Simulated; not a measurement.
# C5HClF6O2Sn: one molecule under many settings

Aim: run C5HClF6O2Sn under a spread of inputs, and see what each costs and gives.

Method: the settings change from run to run; program: unnamed code, Gaussian basis.

**1. The geometry**

The geometry comes from an earlier relaxation with PBE0-D4 in a triple-zeta def2 set; it is a stationary point, not always the lowest conformer. Sn takes a core potential in def2 sets; no spin-orbit term is included.

SMILES `FC(F)(F)C1=CC(C(F)(F)F)=[O+][Sn-]([Cl])[O]1`, 16 atoms, charge 0, spin multiplicity 1.

Atoms are counted from 1 here; the program's logs count them from 0.

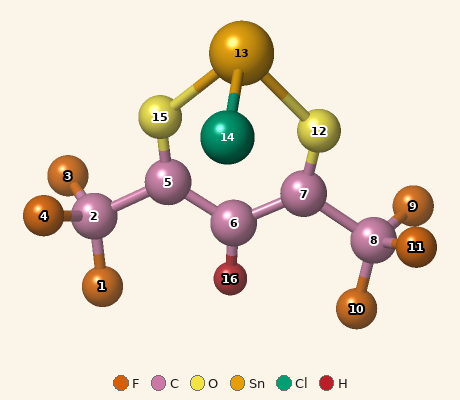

The structure; fluorine orange, carbon pink, oxygen yellow, tin amber, chlorine teal, hydrogen red; atoms are numbered from 1 in the order of the file.

Geometry (Å):

```xyz
16
charge 0, multiplicity 1
F     0.2012    2.9694   -0.3934
C    -0.8481    2.2995   -0.8659
F    -1.9476    2.8102   -0.3133
F    -0.9082    2.4938   -2.1779
C    -0.7710    0.7940   -0.5579
C     0.2672    0.3297    0.2400
C     0.3399   -0.9883    0.6733
C     1.4417   -1.3754    1.6750
F     0.8848   -1.7221    2.8349
F     2.2913   -0.3767    1.9069
F     2.1336   -2.4109    1.2152
O    -0.4166   -1.9471    0.3813
Sn   -1.8700   -2.0308   -1.2488
Cl   -0.1106   -2.0402   -2.8502
O    -1.7184    0.1413   -1.0612
H     1.0081    1.0308    0.5864
```

**2. wB97M-V/def2-mTZVP**

Options: atoms shaken by 0.15 Å, the search for lower states set to full.

File in.yaml:

```yaml
crystal:
  periodic: [false, false, false]
  atoms:
    - {symbol: F, position_ang: [0.211556, 3.272151, -0.466487]}
    - {symbol: C, position_ang: [-0.657357, 2.572697, -0.857451]}
    - {symbol: F, position_ang: [-2.028350, 2.867523, -0.291129]}
    - {symbol: F, position_ang: [-1.111834, 2.492992, -1.992632]}
    - {symbol: C, position_ang: [-0.991816, 0.671298, -0.415046]}
    - {symbol: C, position_ang: [0.252185, -0.099696, 0.070955]}
    - {symbol: C, position_ang: [0.065552, -1.008414, 0.556442]}
    - {symbol: C, position_ang: [1.449221, -1.263573, 1.657606]}
    - {symbol: F, position_ang: [0.931706, -1.758793, 2.772819]}
    - {symbol: F, position_ang: [2.461336, -0.413316, 1.994178]}
    - {symbol: F, position_ang: [2.113268, -2.178159, 1.398003]}
    - {symbol: O, position_ang: [-0.362255, -1.817992, 0.404624]}
    - {symbol: Sn, position_ang: [-1.581117, -2.150962, -1.209097]}
    - {symbol: Cl, position_ang: [-0.237356, -2.295005, -2.939125]}
    - {symbol: O, position_ang: [-1.725545, 0.137397, -1.283752]}
    - {symbol: H, position_ang: [0.820245, 1.060639, 0.334661]}
basis:
  gaussian: {orbitals: def2-mTZVP}
hamiltonian: {xc: {name: wB97M-V}}
scf: {lower_state_search: full}
```

Started as:

```bash
> dft run in.yaml --threads 11 --pin off --events-out ev --progress --plain --max-ram 110592MiB --backend cuda --devices 0, --max-vram 75GiB
```

The program printed, shortened:

```text
Functional definition: wB97M-V
  name "wB97M-V"
  cite "Mardirossian & Head-Gordon, J. Chem. Phys. 144, 214110 (2016) doi:10.1063/1.4952647"
  cite "Becke, J. Chem. Phys. 107, 8554 (1997) doi:10.1063/1.475007"
  cite "Vydrov & Van Voorhis, J. Chem. Phys. 133, 244103 (2010) doi:10.1063/1.3521275"
  # Of w^i u^j: cxij and so on, Table III.
[...]
  gx(w, u) = 1 - cx + cx01*u + cx10*w
  gss(w, u) = css00 + css04*u^4 + css10*w + css20*w^2 + css43*w^4*u^3
  gos(w, u) = cos00 + cos10*w + (cos20 + cos21*u)*w^2 + (cos60 + cos61*u)*w^6
[...]
      + integral(e_c_pw_mod_opposite_spin*gos(b97_w_opposite, b97_u_opposite)) + vv10(b, c)
2746 factors; their error is unknown
637 factors; integrals over basis functions are off by at most 5.7e-6 eV
[...]
mean field -43932.63582582 eV, -1614.4945879887 hartree, gradient 5.8e-5 eV, S^2 0.000000; 0 other end points of the search recorded, 0 dependent functions left out
reference -43932.63588342 eV, -1614.4945901054 hartree; 70, 70 occupied and 248, 248 virtual orbitals, 2746 factors
Total energy: -43932.63588342 eV, -1614.4945901054 hartree
```

Run time: 2.7 s. Hardware: 1 × H100 with 11 threads of AMD EPYC 7R13, shared host; peak host memory 1.1 GiB.

**3. r2SCAN50/def2-TZVP**

Options: D4 dispersion.

File in.yaml:

```yaml
crystal:
  periodic: [false, false, false]
  atoms:
    - {symbol: F, position_ang: [0.201178, 2.969368, -0.393377]}
    - {symbol: C, position_ang: [-0.848118, 2.299466, -0.865947]}
    - {symbol: F, position_ang: [-1.947648, 2.810185, -0.313318]}
    - {symbol: F, position_ang: [-0.908245, 2.493806, -2.177948]}
    - {symbol: C, position_ang: [-0.771019, 0.793977, -0.557902]}
    - {symbol: C, position_ang: [0.267218, 0.329743, 0.239991]}
    - {symbol: C, position_ang: [0.339873, -0.988286, 0.673265]}
    - {symbol: C, position_ang: [1.441735, -1.375396, 1.674985]}
    - {symbol: F, position_ang: [0.884840, -1.722073, 2.834878]}
    - {symbol: F, position_ang: [2.291346, -0.376654, 1.906883]}
    - {symbol: F, position_ang: [2.133570, -2.410867, 1.215159]}
    - {symbol: O, position_ang: [-0.416636, -1.947085, 0.381297]}
    - {symbol: Sn, position_ang: [-1.869969, -2.030778, -1.248842]}
    - {symbol: Cl, position_ang: [-0.110577, -2.040207, -2.850209]}
    - {symbol: O, position_ang: [-1.718446, 0.141289, -1.061215]}
    - {symbol: H, position_ang: [1.008098, 1.030812, 0.586400]}
basis:
  gaussian: {orbitals: def2-TZVP}
hamiltonian: {xc: {name: r2SCAN50}, dispersion: d4}
```

The command is unchanged.

The program printed, shortened:

```text
Functional definition: r2SCAN50
  name "r2SCAN50"
  cite "Bursch, Neugebauer, Ehlert & Grimme, J. Chem. Phys. 156, 134105 (2022) doi:10.1063/5.0086040"
  cite "Furness, Kaplan, Ning, Perdew & Sun, J. Phys. Chem. Lett. 11, 8208 (2020) doi:10.1021/acs.jpclett.0c02405"
  cite "Furness, Kaplan, Ning, Perdew & Sun, J. Phys. Chem. Lett. 11, 9248 (2020) doi:10.1021/acs.jpclett.0c03077"
  parent r2scan
[...]
3326 factors; their error is unknown
[...]
mean field -43946.42214807 eV, -1615.0012259866 hartree, gradient 4.7e-5 eV, S^2 0.000000; 0 other end points of the search recorded, 0 dependent functions left out
reference -43946.42215563 eV, -1615.0012262647 hartree; 70, 70 occupied and 426, 426 virtual orbitals, 3326 factors
Total energy: -43946.64669008 eV, -1615.0094777534 hartree
```

Wall time 2.3 s (1 × H100 with 11 threads of AMD EPYC 7R13, shared host); peak host memory 1.2 GiB.

**4. CAM-B3LYP/def2-TZVPD**

Options: atoms shaken by 0.15 Å, D3(BJ) dispersion, high accuracy.

File in.yaml:

```yaml
crystal:
  periodic: [false, false, false]
  atoms:
    - {symbol: F, position_ang: [0.271566, 3.032944, -0.424286]}
    - {symbol: C, position_ang: [-0.833955, 2.213985, -0.708381]}
    - {symbol: F, position_ang: [-2.059142, 2.564898, -0.293741]}
    - {symbol: F, position_ang: [-0.877729, 2.721827, -2.132279]}
    - {symbol: C, position_ang: [-0.882832, 0.860719, -0.852812]}
    - {symbol: C, position_ang: [0.303039, 0.469727, 0.149363]}
    - {symbol: C, position_ang: [0.502053, -1.073303, 0.493054]}
    - {symbol: C, position_ang: [1.309365, -1.662496, 1.831537]}
    - {symbol: F, position_ang: [0.943309, -1.805710, 2.927358]}
    - {symbol: F, position_ang: [2.227397, -0.309468, 1.919265]}
    - {symbol: F, position_ang: [2.075599, -2.221246, 1.247081]}
    - {symbol: O, position_ang: [-0.487574, -2.162399, 0.459298]}
    - {symbol: Sn, position_ang: [-1.977324, -2.080051, -1.446502]}
    - {symbol: Cl, position_ang: [-0.168588, -2.371535, -2.695095]}
    - {symbol: O, position_ang: [-1.716953, 0.257405, -1.063471]}
    - {symbol: H, position_ang: [1.086001, 1.031129, 0.579499]}
basis:
  gaussian: {orbitals: def2-TZVPD}
hamiltonian: {xc: {name: CAM-B3LYP}, dispersion: d3bj}
accuracy: high
```

The command is unchanged.

The program printed, shortened:

```text
Functional definition: CAM-B3LYP
  name "CAM-B3LYP"
  cite "Yanai, Tew & Handy, Chem. Phys. Lett. 393, 51 (2004) doi:10.1016/j.cplett.2004.06.011"
  cite "Iikura, Tsuneda, Yanai & Hirao, J. Chem. Phys. 115, 3540 (2001) doi:10.1063/1.1383587"
  cite "Becke, Phys. Rev. A 38, 3098 (1988) doi:10.1103/PhysRevA.38.3098"
  cite "Lee, Yang & Parr, Phys. Rev. B 37, 785 (1988) doi:10.1103/PhysRevB.37.785"
  cite "Vosko, Wilk & Nusair, Can. J. Phys. 58, 1200 (1980) doi:10.1139/p80-159"
[...]
  # Exact exchange under (alpha + beta erf(omega r))/r, Becke's under what is left of 1/r.
[...]
10178 factors; integrals over basis functions are off by at most 6.2e-8 eV
1333 factors; integrals over basis functions are off by at most 1.6e-9 eV
[...]
mean field -43945.56078941 eV, -1614.9695716398 hartree, gradient 1.4e-8 eV, S^2 0.000000; 0 other end points of the search recorded, 0 dependent functions left out
reference -43945.56081763 eV, -1614.9695726768 hartree; 70, 70 occupied and 546, 546 virtual orbitals, 10178 factors
Total energy: -43946.01668575 eV, -1614.9863255215 hartree
```

Wall time 12 s (1 × H100 with 11 threads of AMD EPYC 7R13, shared host); peak host memory 2.7 GiB.

**5. B2PLYP/def2-TZVP**

File in.yaml:

```yaml
crystal:
  periodic: [false, false, false]
  atoms:
    - {symbol: F, position_ang: [0.201178, 2.969368, -0.393377]}
    - {symbol: C, position_ang: [-0.848118, 2.299466, -0.865947]}
    - {symbol: F, position_ang: [-1.947648, 2.810185, -0.313318]}
    - {symbol: F, position_ang: [-0.908245, 2.493806, -2.177948]}
    - {symbol: C, position_ang: [-0.771019, 0.793977, -0.557902]}
    - {symbol: C, position_ang: [0.267218, 0.329743, 0.239991]}
    - {symbol: C, position_ang: [0.339873, -0.988286, 0.673265]}
    - {symbol: C, position_ang: [1.441735, -1.375396, 1.674985]}
    - {symbol: F, position_ang: [0.884840, -1.722073, 2.834878]}
    - {symbol: F, position_ang: [2.291346, -0.376654, 1.906883]}
    - {symbol: F, position_ang: [2.133570, -2.410867, 1.215159]}
    - {symbol: O, position_ang: [-0.416636, -1.947085, 0.381297]}
    - {symbol: Sn, position_ang: [-1.869969, -2.030778, -1.248842]}
    - {symbol: Cl, position_ang: [-0.110577, -2.040207, -2.850209]}
    - {symbol: O, position_ang: [-1.718446, 0.141289, -1.061215]}
    - {symbol: H, position_ang: [1.008098, 1.030812, 0.586400]}
basis:
  gaussian: {orbitals: def2-TZVP}
hamiltonian: {xc: {name: B2PLYP}}
output: {forces: true}
```

Launched as before.

The program printed, shortened:

```text
Functional definition: B2PLYP
  name "B2PLYP"
  cite "Grimme, J. Chem. Phys. 124, 034108 (2006) doi:10.1063/1.2148954"
  cite "Becke, Phys. Rev. A 38, 3098 (1988) doi:10.1103/PhysRevA.38.3098"
  cite "Lee, Yang & Parr, Phys. Rev. B 37, 785 (1988) doi:10.1103/PhysRevB.37.785"
[...]
3437 factors; integrals over basis functions are off by at most 8.5e-4 eV
[...]
mean field -43912.27704206 eV, -1613.7464164854 hartree, gradient 4.7e-6 eV, S^2 0.000000; 0 other end points of the search recorded, 0 dependent functions left out
22 core orbitals not correlated: weight in the atoms' cores, before any rotation towards them, 1.000 or more for the frozen orbitals, at most 0.000 for the correlated occupied ones
reference -43912.27724237 eV, -1613.7464238466 hartree; 48, 48 occupied and 426, 426 virtual orbitals, 3437 factors
second order -104.30671863 eV of doubles, -0.00000000 eV of singles
[...]
Atom 6 at     0.339873    -0.988286     0.673265 Å, force     0.317384     0.242781     0.162279 eV/Å
Atom 7 at     1.441735    -1.375396     1.674985 Å, force    -0.198028     0.083678    -0.184880 eV/Å
Atom 8 at     0.884840    -1.722073     2.834878 Å, force    -0.121227    -0.093460     0.294374 eV/Å
Atom 9 at     2.291346    -0.376654     1.906883 Å, force     0.216579     0.231734     0.068808 eV/Å
Atom 10 at     2.133570    -2.410867     1.215159 Å, force     0.179724    -0.259396    -0.099449 eV/Å
Atom 11 at    -0.416636    -1.947085     0.381297 Å, force    -0.293095    -0.392255    -0.087857 eV/Å
Atom 12 at    -1.869969    -2.030778    -1.248842 Å, force    -0.144591    -0.081556     0.012322 eV/Å
Atom 13 at    -0.110577    -2.040207    -2.850209 Å, force     0.082884    -0.014290    -0.095291 eV/Å
Atom 14 at    -1.718446     0.141289    -1.061215 Å, force    -0.392364    -0.232655    -0.198347 eV/Å
Atom 15 at     1.008098     1.030812     0.586400 Å, force    -0.051787    -0.049490    -0.024977 eV/Å
Dipole moment:    -0.416686    -0.072885     0.271100 e Å
```

It took 6.5 s on 1 × H100 with 11 threads of AMD EPYC 7R13, shared host; peak host memory 4.4 GiB.

Largest force 0.497 eV/Å, dipole 2.41 D.

[end of part 1 of 2]
